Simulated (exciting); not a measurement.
# A series of single points on LiRh

System: LiRh (2 atoms in the cell).
Method: Kohn-Sham DFT of a periodic cell, PBEsol, all-electron LAPW+lo, shipped species files, no spin polarisation (exciting sodium).

The 7 runs differ only in the geometry, by an even scaling of the cell at fixed fractional positions. The structure derives from a Materials Project entry.

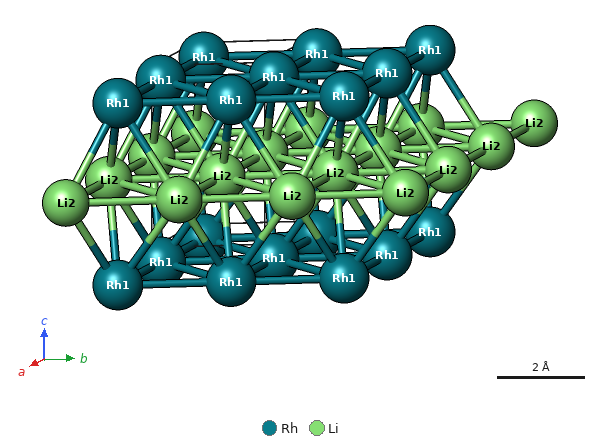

Figure 1. The structure of run 4 (ball-and-stick view of the cell of the calculation, repeated 3 × 3 × 1, seen slightly off an axis; atoms are numbered from 1 in the order of the input).

### Input of run 4
```
<input>
  <title>LiRh</title>
  <structure speciespath="./" tshift="false">
    <crystal scale="1">
      <basevect>5.012121469997 0.000000000000 0.000000000000</basevect>
      <basevect>-2.506060734998 4.340624519866 0.000000000000</basevect>
      <basevect>0.000000000000 0.000000000000 8.176097384498</basevect>
    </crystal>
    <species speciesfile="Rh.xml" rmt="2.3">
      <atom coord="0.666666666700 0.333333333300 0.000000000000"/>
    </species>
    <species speciesfile="Li.xml" rmt="1.7">
      <atom coord="0.000000000000 0.000000000000 0.500000000000"/>
    </species>
  </structure>
  <groundstate do="fromscratch" ngridk="11 11 6" rgkmax="7" gmaxvr="14" lmaxapw="10" lmaxmat="10" lmaxvr="8" xctype="GGA_PBE_SOL" stype="Fermi Dirac" swidth="0.00183747" nempty="14" ValenceRelativity="zora" epsengy="1e-05" epspot="1e-05" maxscl="60" tforce="true" outputlevel="normal"/>
</input>
```

Command:
```bash
OMP_NUM_THREADS=1 exciting_smp
```

Run 3 has the same physical settings and fractional positions; its lattice vectors (Å) are:
```
   2.634499    0.000000    0.000000
  -1.317250    2.281543    0.000000
   0.000000    0.000000    4.297566
```

### Results, with one run withheld

```tsv
run	volume per atom (Å³)	free energy per atom, from the lowest run given (meV)
1	12.389	8.63
2	12.652	1.17
3	12.916	?
4	13.179	0.00
5	13.443	5.66
6	13.707	14.55
7	13.970	26.71
```

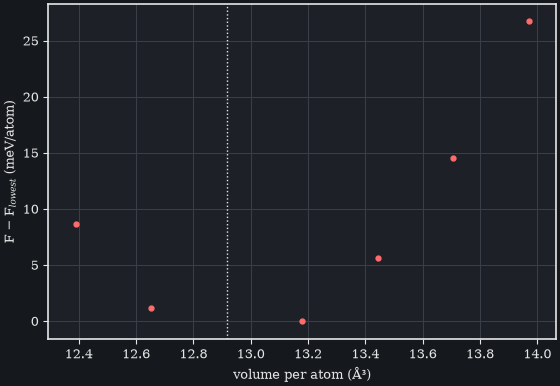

Figure 2. Free energy per atom of the runs given; the dotted line marks run 3.

Estimate the energy of run 3 from the others.

A cubic polynomial in V^(−2/3) (the Birch–Murnaghan form), fitted to the 6 runs given, misses them by at most 0.08 meV per atom. With x = V^(−2/3) − 0.17901 Å⁻², it reads F = 0.41518 − 1672.9 x + 3.5014e+05 x² + 2.5052e+05 x³ (meV per atom). At run 3 it gives −1.56 meV per atom, and the run itself gives −1.53. The fit has its minimum at 12.944 Å³ per atom, where V d²F/dV² gives 127 GPa. Cell shape and fractional positions are held, so this is the stiffness under even scaling; the relaxed bulk modulus wasn't computed.

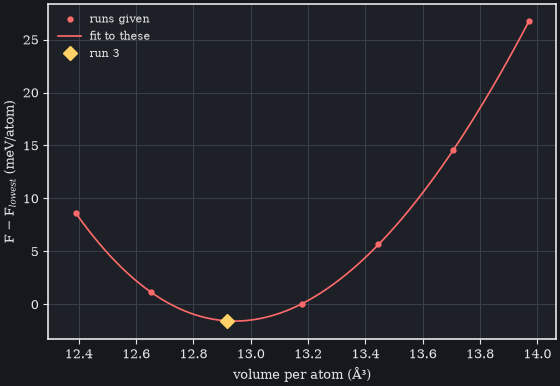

Figure 3. The fit and the withheld run.

### Some lines of the output (run 3)
```
[...]
 DOS at Fermi energy (states/Ha/cell)       :        42.34681603
 Absolute change in total energy   (target) :  0.108318E-03  ( 0.100000E-04)
 Total energy                               :     -4790.38572751
 Fermi energy                               :         0.25107048
 DOS at Fermi energy (states/Ha/cell)       :        42.34678785
 Absolute change in total energy   (target) :  0.151107E-04  ( 0.100000E-04)
 Total energy                               :     -4790.38572701
 DOS at Fermi energy (states/Ha/cell)       :        42.34679384
 Absolute change in total energy   (target) :  0.504277E-06  ( 0.100000E-04)
 Total energy                               :     -4790.38573072
 DOS at Fermi energy (states/Ha/cell)       :        42.34677922
 Absolute change in total energy   (target) :  0.371061E-05  ( 0.100000E-04)
 Total energy                               :     -4790.38573048
 DOS at Fermi energy (states/Ha/cell)       :        42.34677951
```

Wall-clock times with 2 atoms in the input: PBEsol single point, 2.2 min; PBEsol equation of state (6 runs), 2.2 to 2.8 min each. They ran on one thread of Arm Neoverse V1. This isn't a like-for-like benchmark. The hosts were shared with other jobs, which can slow a run.
